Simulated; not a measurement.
Run report: La₆Ge₃I₅, field-gradient calculation

- system: La₆Ge₃I₅ (C2/m, 14 atoms in the cell)
- method: DFT, PBE, plane-wave PAW, default files, scalar-relativistic, no spin polarisation

The structure derives from an entry of the Crystallography Open Database.

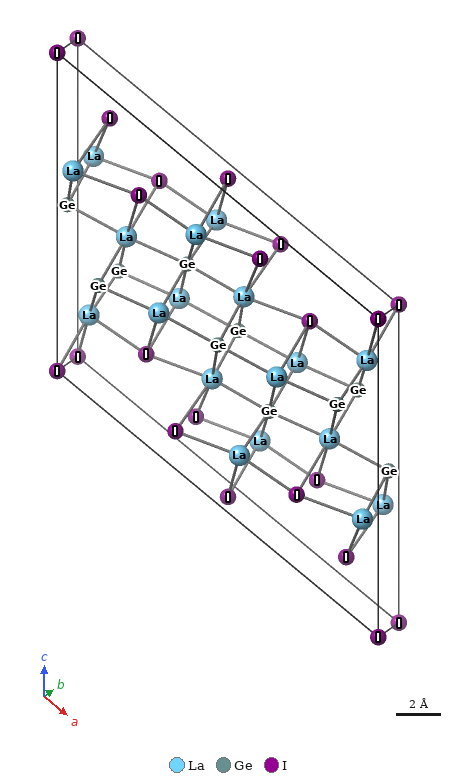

Fig. 1: The input geometry (ball-and-stick view of the cell 2 times as large as that of the calculation, set on its symmetry axes, seen slightly off an axis).

## Input
```yaml
crystal:
  lattice:
    - [9.669, -2.2115, 0.0]
    - [9.669, 2.2115, 0.0]
    - [-9.20302, 0.0, 11.71177]
  atoms:
    - { symbol: La, position: [0.04928, 0.04928, 0.67006] }
    - { symbol: La, position: [0.95072, 0.95072, 0.32994] }
    - { symbol: La, position: [0.68374, 0.68374, 0.55292] }
    - { symbol: La, position: [0.31626, 0.31626, 0.44708] }
    - { symbol: La, position: [0.43266, 0.43266, 0.79073] }
    - { symbol: La, position: [0.56734, 0.56734, 0.20927] }
    - { symbol: Ge, position: [0.12737, 0.12737, 0.37505] }
    - { symbol: Ge, position: [0.87263, 0.87263, 0.62495] }
    - { symbol: Ge, position: [0.5, 0.5, 0.5] }
    - { symbol: I, position: [0.0, 0.0, 0.0] }
    - { symbol: I, position: [0.63163, 0.63163, 0.88116] }
    - { symbol: I, position: [0.36837, 0.36837, 0.11884] }
    - { symbol: I, position: [0.25458, 0.25458, 0.76487] }
    - { symbol: I, position: [0.74542, 0.74542, 0.23513] }
kpoints:
  mp_grid: { grid: [7, 7, 3] }
scf:
  occupations: { method: fermi_dirac, width: 0.05 }
hamiltonian:
  xc: pbe
  pseudopotentials: { kind: paw }
output:
  forces: true
  stress: true
  populations: true
  efg:
    quadrupole_moments_barn: { La: 0.206, Ge: -0.196, I: -0.68822 }
    contact_densities: true
```

Run on 1 thread of Arm Neoverse V1, 112 GiB of memory available, shared host.

Launch command:
```bash
dft run input.yaml --threads 1 --pin off --max-ram 3072MiB --backend cpu --events-out ev --progress --plain --runs-dir out
```

## Output
```
basis.fft_grid_basis auto: the FFT boxes are laid along the combinations [[1, -1, 0], [0, 1, 0], [1, 0, 1]] of the cell's own vectors, 4.423, 9.919 and 11.928 Å long. The dense box has 30×72×80 points. Along the cell's own vectors, as sized, it would have 72×72×100, 3.00 times as many. Of the 4 symmetry operations that the crystal satisfies within crystal.symmetry.tolerance (time reversal apart; of a slab, those that keep its plane) the dense box along the cell's own vectors carries 4, and the one as laid loses 2 of those. basis.fft_grid_basis: typed keeps the cell's own vectors: state it where this run's energies or levels are differenced outside the engine with another run's, or held beside a run that keeps those vectors.
La: projections on atomic orbitals take those of the free atom [Kr 4d10] 4f0 5s2 5p6 5d1 6s2, of charge +0.00 (hamiltonian.pseudopotentials.projection_atoms); the dataset's partial waves leave at most 1.9e-5 of an orbital's norm unspanned inside its sphere
I, La: output.efg is read without spin–orbit coupling, which moves field gradients at and beside such atoms by some per cent and up to a factor of two; PAW files take it under magnetization.noncollinear and magnetization.spin_orbit
Engine: dft, aarch64-unknown-linux-gnu
Pseudopotentials: kind: paw
Pseudopotential: La, paw, valence charge 11, recommended cutoff 420 eV (normal), La.paw
Pseudopotential: Ge, paw, valence charge 14, recommended cutoff 420 eV (normal), Ge.paw
Pseudopotential: I, paw, valence charge 17, recommended cutoff 420 eV (normal), I.paw
Functional definition: PBE
  parameter kappa = 0.804
  parameter beta = 0.06672455060314922
  exchange = pbe_x(kappa = kappa, mu = beta*pi^2/3)
  correlation = pbe_c(beta = beta)
Crystal: 14 atoms, lattice volume = 500.865 Å³
Basis set: ecut = 420 eV, 9803 PW (Γ), FFT grids on a1−a2, a2, a1+a3, exchange–correlation on 60×144×160 points (8 copies of the dense FFT grid, shifted against one another)
Bands: 116, of which v1, the nominal top of the filled ones, is band 97 counted from 1 (96 counted from 0)
Symmetry: 4 space group operations
Space group: C2/m (ITA 12), of the structure as read, at distance tolerance 7.9e-5 Å
k-points: 44 of 147
Non-local potential: La, projectors of the file, l = 0: 3, l = 1: 2, l = 2: 2, l = 3: 3
Non-local potential: Ge, projectors of the file, l = 0: 2, l = 1: 2, l = 2: 3, l = 3: 1
Non-local potential: I, projectors of the file, l = 0: 2, l = 1: 2, l = 2: 2, l = 3: 2
PAW form: soft (Blöchl's): semilocal exchange-correlation on the pseudo side does not see the compensation charge
PAW one-centre angular grid: La, 590 points (default); XC on 64 Gauss nodes
PAW one-centre angular grid: Ge, 590 points (default); XC on 64 Gauss nodes
PAW one-centre angular grid: I, 590 points (default); XC on 64 Gauss nodes
Initial density: superposition of atomic densities (neutral atoms: chi_scale 0, normalization atom), corrected by the library's trained network
Initial wavefunctions: pseudopotential atomic-orbital guess
Functional: x = pbe(κ = 0.804, μ = 0.2195149727645171), c = pbe(β = 0.06672455060314922)
SCF iter   1: F=—  HF=-87967.593297 eV  |F-HF|=—  |Δ(HF+E_count)|=         —  Δρ=1.65e-3  dr2=2.51e-2  ethr=1.77e-3  ⟨swp⟩=9.3  Hψ=22923  notcnv=0
preconditioner: auto → LDOS  [metal: Δε(μ)=0.007 eV  Ē_g=10.412 eV  σ=0.050 eV  W_gap=0.04  n_scr=114 (ndim 8)  ℏωp=16.7 eV  f_vac=0.051  D(μ)=3.32/eV (n_scr^D=10)  β→1.0]
SCF iter   2: F=—  HF=-87967.591459 eV  |F-HF|=—  |Δ(HF+E_count)|=   1.84e-3  Δρ=1.31e-3  dr2=3.24e-2  ethr=1.30e-5  ⟨swp⟩=5.4  Hψ=13631  notcnv=0
SCF iter   3: F=—  HF=-87967.584316 eV  |F-HF|=—  |Δ(HF+E_count)|=   7.14e-3  Δρ=4.14e-4  dr2=2.14e-3  ethr=1.30e-5  ⟨swp⟩=5.5  Hψ=11773  notcnv=0  defer=2
SCF iter   4: F=—  HF=-87967.583816 eV  |F-HF|=—  |Δ(HF+E_count)|=   5.00e-4  Δρ=1.49e-4  dr2=1.92e-4  ethr=1.11e-6  ⟨swp⟩=3.1  Hψ=9232  notcnv=0
SCF iter   5: F=—  HF=-87967.583771 eV  |F-HF|=—  |Δ(HF+E_count)|=   4.54e-5  Δρ=3.14e-5  dr2=7.55e-6  ethr=9.96e-8  ⟨swp⟩=2.0  Hψ=9205  notcnv=0
SCF iter   6: F=—  HF=-87967.583819 eV  |F-HF|=—  |Δ(HF+E_count)|=   4.84e-5  Δρ=1.18e-5  dr2=1.08e-6  ethr=3.91e-9  ⟨swp⟩=2.0  Hψ=9317  notcnv=0
SCF iter   7: F=—  HF=-87967.583819 eV  |F-HF|=—  |Δ(HF+E_count)|=   1.69e-7  Δρ=4.72e-6  dr2=1.57e-7  ethr=5.58e-10  ⟨swp⟩=2.1  Hψ=9214  notcnv=0
SCF iter   8: F=-87967.583819 eV  HF=-87967.583819 eV  |F-HF|=4.66e-9  |Δ(HF+E_count)|=   1.60e-8  Δρ=1.40e-6  dr2=1.84e-8  ethr=5.18e-11  ⟨swp⟩=12.8  Hψ=23932  notcnv=0
SCF 1 converged in 8 iterations: F = -87967.583819 eV  dr2 = 1.84e-8
  greatest PAW one-centre occupation: 0.999 electrons in one spin orbital (limit 2), on the I atom at site 9 (counted from 0), in its partial waves of l = 2
SCF converged after 8 iterations
Free energy (F): -87967.583819 eV
Harris-Foulkes:  -87967.583819 eV  (|F-HF|=4.66e-9)
Internal energy: -87967.555818 eV  (E = F + TS)
E sigma→0 (E₀):  -87967.569819 eV
Entropy (-TS):   -0.028002 eV (-2.000 meV/atom)
Fermi energy:    8.865094 eV
--- Per-component energies (eV) ---
  E_band       = -2591.862476
  E_kinetic    = 2429.735702
  E_local      = -20522.556952  (includes V_loc(G=0)·N_el)
  E_nonlocal   = 1374.060454
  E_hartree    = 9627.026611
  E_xc         = -1703.794308
  E_vxc        = -1722.966471  (∫ρ·V_xc dr)
  E_paw        = -62639.825730  (= ΣΔE_a)
  E_vpaw       = -3404.196553  (= ΣTr[D̂ρ^β])
  E_aug_tail   = 0.000901  (compensation charges beyond the density's cutoff)
  E_ewald      = -16532.202496
  E_smearing   = -0.028002  (= −TS)
  E_closure    = -0.000000  (closes the sum)
  Σ components = -87967.583819   (vs F -87967.583819, Δ=0.00e0)
--- Forces (eV/Å), atoms counted from 1 ---
  atom   1  La     0.03682421     0.00000000     0.02758384
  atom   2  La    -0.03682421     0.00000000    -0.02758384
  atom   3  La    -0.02190143     0.00000000     0.05948915
  atom   4  La     0.02190143     0.00000000    -0.05948915
  atom   5  La    -0.02412088     0.00000000     0.05762803
  atom   6  La     0.02412088     0.00000000    -0.05762803
  atom   7  Ge     0.00762309     0.00000000     0.00894190
  atom   8  Ge    -0.00762309     0.00000000    -0.00894190
  atom   9  Ge     0.00000000     0.00000000     0.00000000
  atom  10  I      0.00000000     0.00000000     0.00000000
  atom  11  I      0.01130583     0.00000000    -0.01694589
  atom  12  I     -0.01130583     0.00000000     0.01694589
  atom  13  I     -0.01012513     0.00000000    -0.02195571
  atom  14  I      0.01012513     0.00000000     0.02195571
  max |Σ_I F_I| component: 1.04e-17 eV/Å
--- Stress (GPa, compression-positive) ---
        1.316286       0.000000       0.015311
        0.000000       1.246297       0.000000
        0.015311       0.000000       1.273732
  P = ⅓ Tr σ = 1.2788 GPa (12.788 kbar)
--- PAW observables at the nuclei: V_zz in 10²¹ V/m², potentials from the cell's mean, atoms counted from 1 ---
  atom   1  La V_zz =    +2.918738   η = 0.1967   by run symmetry: allowed   C_q = +14.5384 MHz
            electrostatic potential = -9872.988457 V   contact ρ = 2247072.288021 e/Å³
  atom   2  La V_zz =    +2.918738   η = 0.1967   by run symmetry: allowed   C_q = +14.5384 MHz
            electrostatic potential = -9872.988457 V   contact ρ = 2247072.288021 e/Å³
  atom   3  La V_zz =    -7.925310   η = 0.0444   by run symmetry: allowed   C_q = -39.4764 MHz
            electrostatic potential = -9873.039756 V   contact ρ = 2247072.022968 e/Å³
  atom   4  La V_zz =    -7.925310   η = 0.0444   by run symmetry: allowed   C_q = -39.4764 MHz
            electrostatic potential = -9873.039756 V   contact ρ = 2247072.022968 e/Å³
  atom   5  La V_zz =    +3.267947   η = 0.8903   by run symmetry: allowed   C_q = +16.2778 MHz
            electrostatic potential = -9872.681165 V   contact ρ = 2247071.161699 e/Å³
  atom   6  La V_zz =    +3.267947   η = 0.8903   by run symmetry: allowed   C_q = +16.2778 MHz
            electrostatic potential = -9872.681165 V   contact ρ = 2247071.161699 e/Å³
  atom   7  Ge V_zz =    +1.936623   η = 0.7111   by run symmetry: allowed   C_q = -9.1782 MHz
            electrostatic potential = -4324.160581 V   contact ρ = 210257.534752 e/Å³
  atom   8  Ge V_zz =    +1.936623   η = 0.7111   by run symmetry: allowed   C_q = -9.1782 MHz
            electrostatic potential = -4324.160581 V   contact ρ = 210257.534752 e/Å³
  atom   9  Ge V_zz =    +3.431167   η = 0.1625   by run symmetry: allowed   C_q = -16.2612 MHz
            electrostatic potential = -4324.220765 V   contact ρ = 210257.991234 e/Å³
  atom  10  I  V_zz =   -20.937247   η = 0.0379   by run symmetry: allowed   C_q = +348.4185 MHz
            electrostatic potential = -8889.081203 V   contact ρ = 1603919.507013 e/Å³
  atom  11  I  V_zz =    +1.509613   η = 0.0805   by run symmetry: allowed   C_q = -25.1216 MHz
            electrostatic potential = -8889.558451 V   contact ρ = 1603924.721681 e/Å³
  atom  12  I  V_zz =    +1.509613   η = 0.0805   by run symmetry: allowed   C_q = -25.1216 MHz
            electrostatic potential = -8889.558451 V   contact ρ = 1603924.721681 e/Å³
  atom  13  I  V_zz =    +6.639457   η = 0.2565   by run symmetry: allowed   C_q = -110.4878 MHz
            electrostatic potential = -8889.133961 V   contact ρ = 1603921.810046 e/Å³
  atom  14  I  V_zz =    +6.639457   η = 0.2565   by run symmetry: allowed   C_q = -110.4878 MHz
            electrostatic potential = -8889.133961 V   contact ρ = 1603921.810046 e/Å³
--- Band table (eV; the first three rows and the last of 44) ---
  k-point 0: bands = ["-37.3895", "-37.3812", "-37.3272", "-37.3256", "-37.3194", "-37.3194", "-37.3107", "-37.3049", "-37.3049", "-37.3015", "-37.3015", "-37.2864", "-37.2864", "-37.2830", "-37.2830", "-36.8740", "-36.8740", "-36.8714", "-36.8712", "-36.8702", "-36.8702", "-36.8654", "-36.8654", "-36.8654", "-36.8653", "-24.3005", "-24.2993", "-23.9522", "-23.9410", "-23.8535", "-23.8439", "-14.2802", "-14.2788", "-14.2770", "-14.2765", "-14.2548", "-14.2539", "-14.2503", "-14.2497", "-14.2476", "-14.2473", "-14.2050", "-14.1966", "-14.1800", "-14.1779", "-14.1690", "-8.2752", "-8.2568", "-8.1862", "-8.1052", "-7.9147", "-7.9098", "-7.8859", "-7.8018", "-7.7934", "-7.6562", "-7.6253", "-7.6162", "-7.6086", "-7.5597", "-7.5267", "-7.4910", "-7.4810", "-7.4273", "-4.9855", "-4.8306", "-4.8183", "-4.4249", "-4.3338", "1.3715", "1.6630", "1.8951", "3.9917", "4.1118", "4.2298", "4.5909", "4.6770", "5.0388", "5.1749", "5.2760", "5.4436", "5.4478", "5.4989", "5.5483", "5.8545", "5.9476", "5.9486", "7.0479", "7.0674", "7.6448", "7.7169", "7.8718", "8.0083", "8.1975", "8.2780", "8.3553", "8.8069", "8.8931", "9.5933", "9.8043", "9.9244", "10.1596", "10.1810", "10.1835", "10.2113", "10.2497", "10.2723", "10.2857", "10.3528", "10.3676", "10.4033", "10.4173", "10.4370", "10.4378", "10.4520", "10.4549"]
  k-point 1: bands = ["-37.3895", "-37.3812", "-37.3272", "-37.3256", "-37.3194", "-37.3194", "-37.3107", "-37.3049", "-37.3049", "-37.3015", "-37.3015", "-37.2864", "-37.2864", "-37.2830", "-37.2830", "-36.8740", "-36.8740", "-36.8714", "-36.8712", "-36.8702", "-36.8702", "-36.8654", "-36.8654", "-36.8654", "-36.8653", "-24.3003", "-24.2994", "-23.9522", "-23.9410", "-23.8535", "-23.8439", "-14.2802", "-14.2788", "-14.2770", "-14.2765", "-14.2548", "-14.2539", "-14.2503", "-14.2497", "-14.2476", "-14.2473", "-14.2050", "-14.1966", "-14.1800", "-14.1779", "-14.1690", "-8.2717", "-8.2543", "-8.1991", "-8.0990", "-7.9175", "-7.9069", "-7.8844", "-7.8002", "-7.7889", "-7.6585", "-7.6314", "-7.6159", "-7.6086", "-7.5597", "-7.5267", "-7.4908", "-7.4810", "-7.4273", "-4.9668", "-4.8473", "-4.8190", "-4.4189", "-4.3407", "1.3537", "1.7052", "1.8790", "4.0414", "4.0954", "4.2224", "4.5174", "4.6067", "5.0301", "5.0737", "5.4179", "5.4349", "5.5227", "5.5243", "5.5826", "5.8259", "5.9548", "5.9880", "7.0243", "7.2590", "7.5686", "7.6416", "7.7864", "8.0112", "8.1734", "8.2581", "8.3293", "8.6399", "8.8799", "9.7706", "9.8354", "9.9329", "10.0793", "10.1565", "10.2090", "10.2533", "10.2650", "10.2951", "10.3258", "10.3400", "10.3771", "10.3953", "10.4158", "10.4276", "10.4386", "10.4410", "10.4689"]
  k-point 2: bands = ["-37.3895", "-37.3812", "-37.3272", "-37.3256", "-37.3194", "-37.3194", "-37.3107", "-37.3049", "-37.3049", "-37.3015", "-37.3015", "-37.2864", "-37.2864", "-37.2829", "-37.2829", "-36.8740", "-36.8740", "-36.8714", "-36.8713", "-36.8702", "-36.8702", "-36.8654", "-36.8654", "-36.8654", "-36.8653", "-24.2987", "-24.2974", "-23.9500", "-23.9394", "-23.8516", "-23.8427", "-14.2803", "-14.2790", "-14.2761", "-14.2756", "-14.2547", "-14.2539", "-14.2505", "-14.2499", "-14.2471", "-14.2469", "-14.2051", "-14.1959", "-14.1799", "-14.1781", "-14.1686", "-8.2626", "-8.2506", "-8.1677", "-8.0926", "-7.9813", "-7.9605", "-7.8626", "-7.7979", "-7.7841", "-7.6721", "-7.6547", "-7.6246", "-7.6056", "-7.5776", "-7.5558", "-7.5362", "-7.4786", "-7.4331", "-4.9523", "-4.8175", "-4.8061", "-4.4080", "-4.3252", "1.4211", "1.7129", "1.9103", "4.0743", "4.1501", "4.2601", "4.5377", "4.5764", "4.9046", "5.0707", "5.1383", "5.3045", "5.3946", "5.4930", "5.6048", "5.7337", "5.8057", "5.9181", "7.0760", "7.2088", "7.6365", "7.7387", "7.7991", "7.9061", "7.9181", "8.0989", "8.2702", "9.1894", "9.3427", "9.4408", "9.5605", "9.8550", "10.0974", "10.1526", "10.2097", "10.2975", "10.2991", "10.3253", "10.3437", "10.3452", "10.3655", "10.3795", "10.4128", "10.4420", "10.4429", "10.4592", "10.5127"]
  k-point 43: bands = ["-37.3895", "-37.3812", "-37.3272", "-37.3256", "-37.3194", "-37.3194", "-37.3107", "-37.3049", "-37.3049", "-37.3015", "-37.3015", "-37.2864", "-37.2864", "-37.2829", "-37.2829", "-36.8740", "-36.8740", "-36.8714", "-36.8713", "-36.8702", "-36.8702", "-36.8654", "-36.8654", "-36.8654", "-36.8653", "-24.2986", "-24.2975", "-23.9499", "-23.9394", "-23.8523", "-23.8420", "-14.2803", "-14.2791", "-14.2761", "-14.2756", "-14.2547", "-14.2539", "-14.2505", "-14.2499", "-14.2471", "-14.2469", "-14.2050", "-14.1959", "-14.1799", "-14.1781", "-14.1686", "-8.2500", "-8.2456", "-8.1703", "-8.0945", "-7.9800", "-7.9585", "-7.8420", "-7.8198", "-7.7903", "-7.6945", "-7.6688", "-7.6183", "-7.6046", "-7.5682", "-7.5522", "-7.5454", "-7.4788", "-7.4242", "-4.9246", "-4.8053", "-4.7808", "-4.4642", "-4.3317", "1.5555", "1.6964", "1.7485", "4.1662", "4.3735", "4.4354", "4.5167", "4.6105", "4.8793", "4.8928", "5.2098", "5.2201", "5.2972", "5.4539", "5.4971", "5.6473", "5.7330", "5.9084", "7.0305", "7.4005", "7.5434", "7.6979", "7.8262", "7.8970", "7.9746", "8.0645", "8.0805", "9.1074", "9.5028", "9.6391", "9.7631", "9.9222", "10.0430", "10.1631", "10.2306", "10.2576", "10.2802", "10.2985", "10.3140", "10.3314", "10.3617", "10.3736", "10.3985", "10.4367", "10.4562", "10.4627", "10.4906"]
--- Löwdin populations: 14 sites ---
  site symbol       q [e]
     0     La     10.6328
     1     La     10.6328
     2     La     10.5923
     3     La     10.5923
     4     La     10.6684
     5     La     10.6684
     6     Ge     14.5389
     7     Ge     14.5389
     8     Ge     14.5701
     9      I     17.0926
    10      I     17.1035
    11      I     17.1035
    12      I     17.0103
    13      I     17.0103
  spilling = 0.001271 (of n_electrons = 193.000000)
```

## File populations.tsv
```
# site	symbol	l	j	q
# orbitals = lowdin
# n_electrons = 193.000000
# spilling = 0.001271
# projection_atom_La: [Kr 4d10] 4f0 5s2 5p6 5d1 6s2
0	La	0_5S	-	1.952665
0	La	0_6S	-	0.445958
0	La	1_5P	-	5.967615
0	La	2_5D	-	2.095211
0	La	3_4F	-	0.171303
1	La	0_5S	-	1.952665
1	La	0_6S	-	0.445958
1	La	1_5P	-	5.967615
1	La	2_5D	-	2.095211
1	La	3_4F	-	0.171303
2	La	0_5S	-	1.946838
2	La	0_6S	-	0.439690
2	La	1_5P	-	5.967657
2	La	2_5D	-	2.080398
2	La	3_4F	-	0.157672
3	La	0_5S	-	1.946838
3	La	0_6S	-	0.439690
3	La	1_5P	-	5.967657
3	La	2_5D	-	2.080398
3	La	3_4F	-	0.157672
4	La	0_5S	-	1.958118
4	La	0_6S	-	0.445376
4	La	1_5P	-	5.966537
4	La	2_5D	-	2.106505
4	La	3_4F	-	0.191817
5	La	0_5S	-	1.958118
5	La	0_6S	-	0.445376
5	La	1_5P	-	5.966537
5	La	2_5D	-	2.106505
5	La	3_4F	-	0.191817
6	Ge	0_4S	-	1.405960
6	Ge	1_4P	-	3.137616
6	Ge	2_3D	-	9.995282
7	Ge	0_4S	-	1.405960
7	Ge	1_4P	-	3.137616
7	Ge	2_3D	-	9.995282
8	Ge	0_4S	-	1.424568
8	Ge	1_4P	-	3.149889
8	Ge	2_3D	-	9.995636
9	I	0_5S	-	1.856627
9	I	1_5P	-	5.237242
9	I	2_4D	-	9.998698
10	I	0_5S	-	1.882168
10	I	1_5P	-	5.222524
10	I	2_4D	-	9.998801
11	I	0_5S	-	1.882168
11	I	1_5P	-	5.222524
11	I	2_4D	-	9.998801
12	I	0_5S	-	1.852361
12	I	1_5P	-	5.159466
12	I	2_4D	-	9.998520
13	I	0_5S	-	1.852361
13	I	1_5P	-	5.159466
13	I	2_4D	-	9.998520
```

## Summary

- outcome: converged
- space group (tolerance 0.01 Å): C2/m (12)
- electrons treated: 193
- free energy: −87967.5838 eV
- Fermi energy: 8.865 eV
- pressure: 1.28 GPa
- field gradient V_zz (10²¹ V/m²): La 2.92, La 2.92, La −7.93, La −7.93, La 3.27, La 3.27, Ge 1.94, Ge 1.94 (the first 8 of 14 sites)
- largest force (length of the vector): 0.063 eV/Å
- wall time: 6.2 min
- peak memory: 1.9 GiB

## Remarks

Warnings of the run: the field gradients leave out spin–orbit coupling. The cell holds an odd number of electrons but the run has no spin polarisation, so it comes out as a metal.
